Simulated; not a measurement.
C9H21AlO: single-point calculation

- system: C9H21AlO (Al(OCMe2)Et3)
- method: RKS PBE0-D4/def2-TZVP

The geometry comes from this level: PBE-D4/def2-SVP.

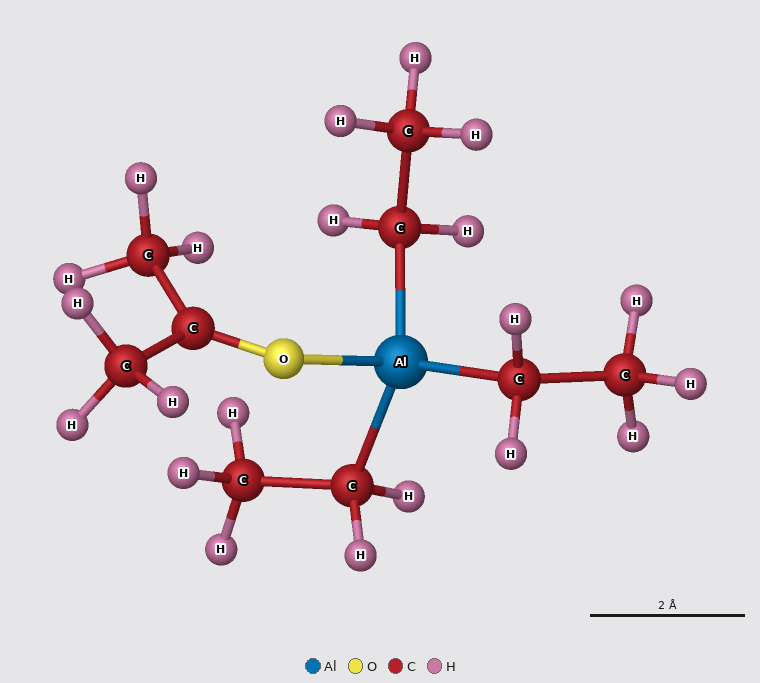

**Figure 1.** The structure (ball-and-stick view, seen at a tilt). Sticks mark near contacts. Bond lengths as drawn: Al–C 2.00 to 2.01 Å, Al–O 1.99 Å, C–C 1.50 to 1.54 Å, C–H 1.10 to 1.12 Å and C–O 1.24 Å.

### Input file
```yaml
crystal:
  periodic: [false, false, false]
  atoms:
    - {symbol: Al, position_ang: [0.059117, 0.107128, -0.886939]}
    - {symbol: O, position_ang: [0.837934, -0.721498, 0.750128]}
    - {symbol: C, position_ang: [0.530613, -0.956064, 1.931489]}
    - {symbol: C, position_ang: [-0.648131, -0.313519, 2.600833]}
    - {symbol: C, position_ang: [1.371071, -1.915815, 2.724231]}
    - {symbol: H, position_ang: [-1.204532, -1.051440, 3.212639]}
    - {symbol: H, position_ang: [-0.271028, 0.460690, 3.304769]}
    - {symbol: H, position_ang: [-1.314280, 0.170650, 1.865732]}
    - {symbol: H, position_ang: [2.332573, -2.104018, 2.214233]}
    - {symbol: H, position_ang: [0.819364, -2.877626, 2.807194]}
    - {symbol: H, position_ang: [1.534821, -1.554800, 3.759025]}
    - {symbol: C, position_ang: [1.715297, 0.531964, -1.915410]}
    - {symbol: C, position_ang: [1.449800, 1.317646, -3.212010]}
    - {symbol: H, position_ang: [2.258390, -0.412107, -2.149792]}
    - {symbol: H, position_ang: [2.412022, 1.112635, -1.267058]}
    - {symbol: H, position_ang: [2.375742, 1.563394, -3.779180]}
    - {symbol: H, position_ang: [0.793247, 0.754450, -3.910881]}
    - {symbol: H, position_ang: [0.936810, 2.283660, -3.011282]}
    - {symbol: C, position_ang: [-0.983468, 1.715890, -0.291838]}
    - {symbol: C, position_ang: [-0.182517, 2.776942, 0.480625]}
    - {symbol: H, position_ang: [-1.912461, 1.448854, 0.264768]}
    - {symbol: H, position_ang: [-1.367078, 2.170593, -1.236538]}
    - {symbol: H, position_ang: [-0.761779, 3.700265, 0.706990]}
    - {symbol: H, position_ang: [0.190349, 2.394124, 1.456986]}
    - {symbol: H, position_ang: [0.718943, 3.096273, -0.085259]}
    - {symbol: C, position_ang: [-1.016483, -1.496485, -1.443948]}
    - {symbol: C, position_ang: [-1.990654, -2.064869, -0.404955]}
    - {symbol: H, position_ang: [-0.326799, -2.293759, -1.802071]}
    - {symbol: H, position_ang: [-1.583999, -1.179696, -2.350632]}
    - {symbol: H, position_ang: [-2.588896, -2.926306, -0.778709]}
    - {symbol: H, position_ang: [-1.463961, -2.436238, 0.504085]}
    - {symbol: H, position_ang: [-2.720014, -1.300926, -0.057223]}
basis:
  gaussian: {orbitals: def2-TZVP, initial_orbitals: start.molden}
hamiltonian: {xc: pbe0, dispersion: d4}
scf: {omitted_lower_state_checks: [starts]}
output: {orbitals: {seedname: orbitals}}
```

Run on 4 threads of Arm Neoverse V2, 23 GiB of memory available, shared host.

Command:
```bash
dft run in.yaml --threads 4 --pin off --events-out ev --progress --plain --max-ram 6963MiB
```

### The program's output
```
Functional definition: PBE0
  name "PBE0"
  cite "Adamo & Barone, J. Chem. Phys. 110, 6158 (1999) doi:10.1063/1.478522"
  cite "Perdew, Burke & Ernzerhof, Phys. Rev. Lett. 77, 3865 (1996) doi:10.1103/PhysRevLett.77.3865"
  parent pbe
  parameter a = 0.25
  parameter kappa = 0.804
  parameter beta = 0.06672455060314922
  exchange = (1 - a)*pbe_x(kappa = kappa, mu = beta*pi^2/3) + a*exact_x
  correlation = pbe_c(beta = beta)
these checks for a lower state are left out or cut short: starts
2974 factors; their error is unknown
mean field evaluation 1: about -18301.9030 eV, gradient 1.7e2 eV
mean field evaluation 2: about -18307.8651 eV, gradient 5.7e0 eV
mean field evaluation 4: about -18307.9312 eV, gradient 7.7e-1 eV
mean field evaluation 8: about -18307.9325 eV, gradient 1.8e-5 eV
mean field -18307.93245286 eV, -672.8041080803 hartree, gradient 1.8e-5 eV, S^2 0.000000; 0 other end points of the search recorded, 0 dependent functions left out
reference -18307.93250627 eV, -672.8041100430 hartree; 48, 48 occupied and 425, 425 virtual orbitals, 2974 factors
Total energy: -18308.62902233 eV, -672.8297065361 hartree
Checks for a lower state left out: starts
```

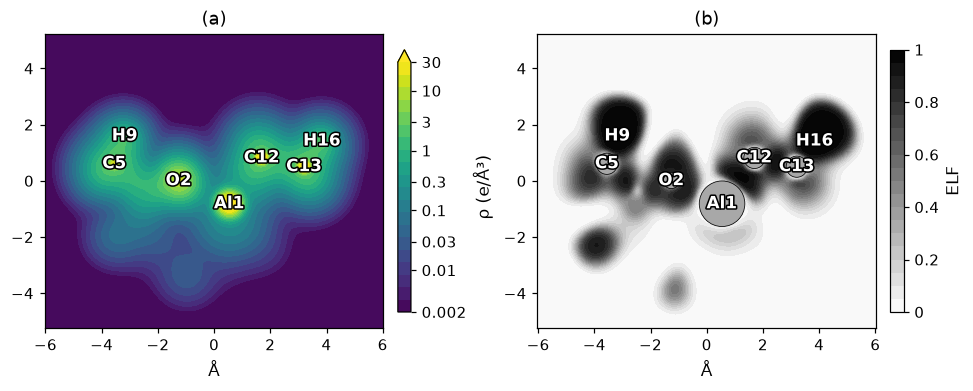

**Figure 2.** (a) total electron density; (b) electron localisation function on the plane of atoms Al1, C12 and C13. Grey discs, where drawn, cover atomic cores. Atoms in the plane: Al, O, C and H. Al–O (1.99 Å): ρ at the midpoint is about 0.41 e/Å³; the ELF peaks at about 0.90 in the valence shell of O, 0.6 Å from its nucleus, and is about 0.45 at the midpoint.

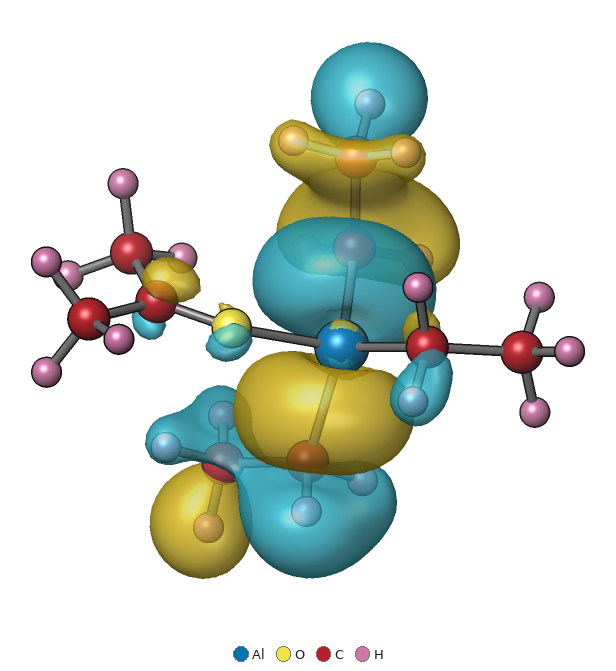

**Figure 3.** The HOMO−1 at ±0.06 Å⁻³ᐟ² (yellow and cyan are the two phases), seen face on. By Hirshfeld shares it lies mainly on C19 (25 %), C26 (25 %) and Al1 (15 %). Its energy is −6.14 eV.

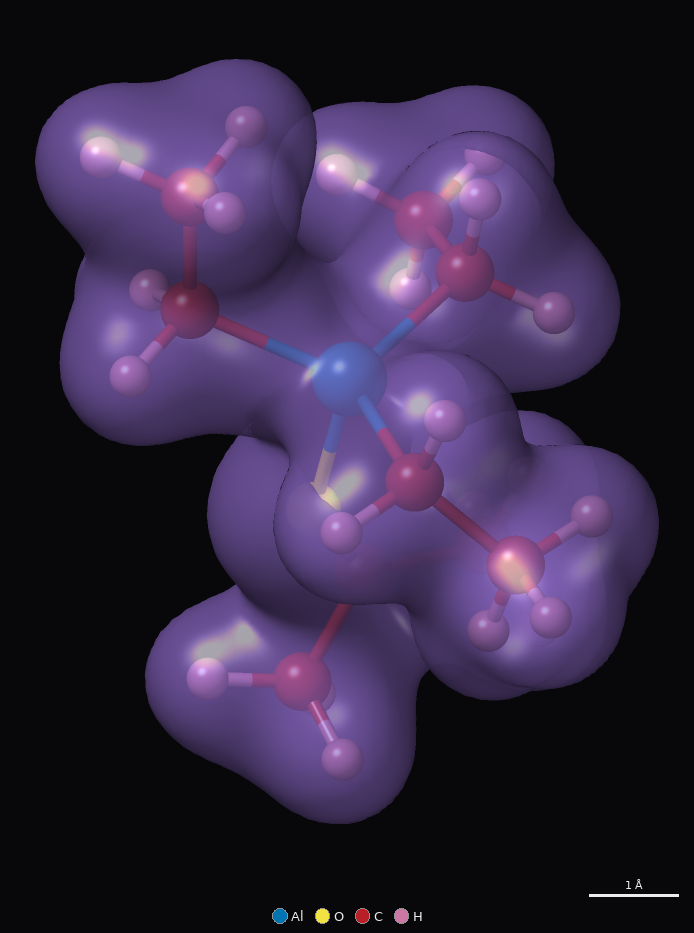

**Figure 4.** Isosurface of the total electron density at 0.1 e/Å³ (purple), seen at an oblique angle. At this value the surface is in one piece. On the grid the lowest density along these lines, outside the cores, is 2.6 e/Å³ (C–O, 1.24 Å), 1.8 e/Å³ (C–C, 1.50 Å), 0.31 e/Å³ (Al–O, 1.99 Å) and 0.57 e/Å³ (C–Al, 2.00 Å).

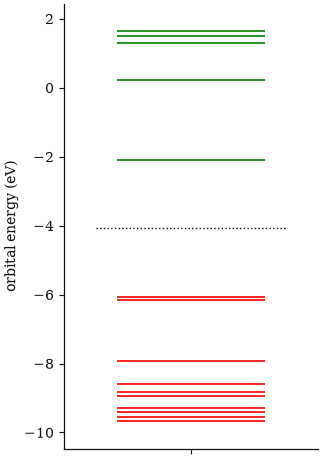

**Figure 5.** Orbital energies near the frontier; the dotted line parts filled from empty levels, and levels within 0.02 eV of each other stand side by side. Highest filled −6.06 eV, lowest empty −2.09 eV, 3.97 eV apart.

### Results in brief

| quantity | value |
| --- | --- |
| outcome | converged |
| total energy | −18308.6290 eV |
| mean-field energy | −18307.9325 eV |
| dispersion energy | −0.6965 eV |
| SCF solution under orbital rotations | stable |
| HOMO | −6.06 eV |
| LUMO | −2.09 eV |
| wall time | 26 s (CPU time 1.7 min) |
| peak memory | 2.5 GiB |
